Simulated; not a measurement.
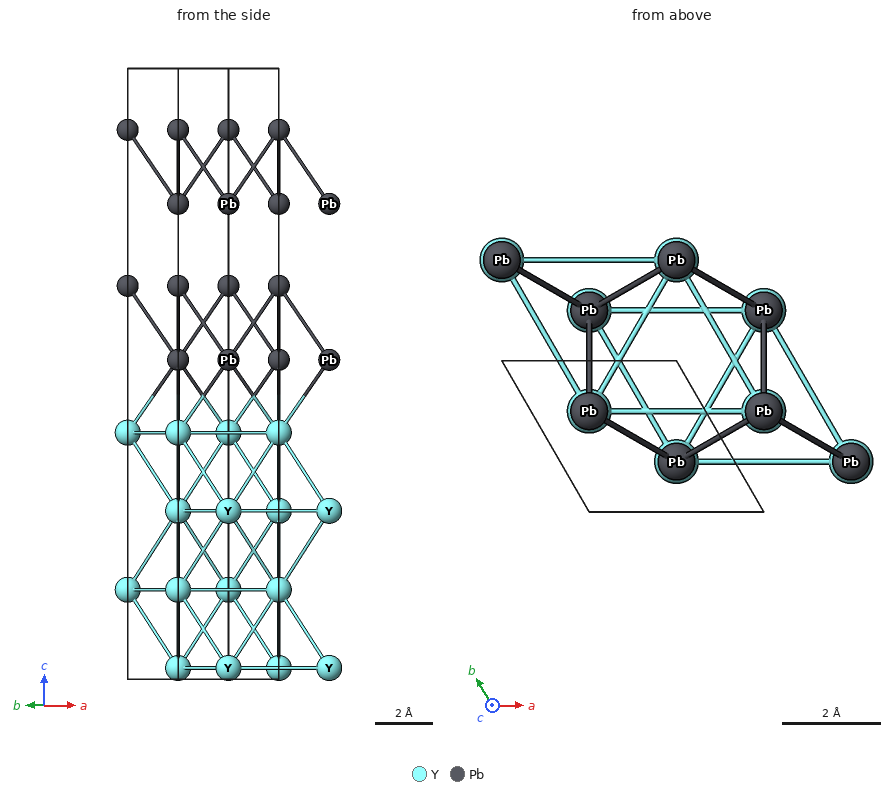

A ball-and-stick picture of a periodic stack of two materials, seen from the side and from above; the box is the simulation cell in a reduced setting, and 2×2 cells are drawn in the plane (a layer on the cell's face shows at both ends).

**Name the layers and the planes on which they meet.**

Y (0 0 1) (P6_3/mmc, 4 atoms) and Pb (0 0 1) (P6_3/mmc, 4 atoms).

**Give the in-plane cell and the period of the stack.**

The in-plane vectors are 3.60 and 3.60 Å long, those of Y, to which Pb is strained; the stack repeats after 21.8 Å.

The atoms and the stacking vector were relaxed with the program, DFT PBEsol, scalar-relativistic, plane waves, PAW, the in-plane cell held. The two parents, named as they started, are listed structures, not always the stable forms, and thin layers can change their stacking on relaxation.

The PBEsol cell relaxation behind this (8 atoms in its input) took 1.8 min (wall time) on one thread (processor not recorded). The program was a development build.
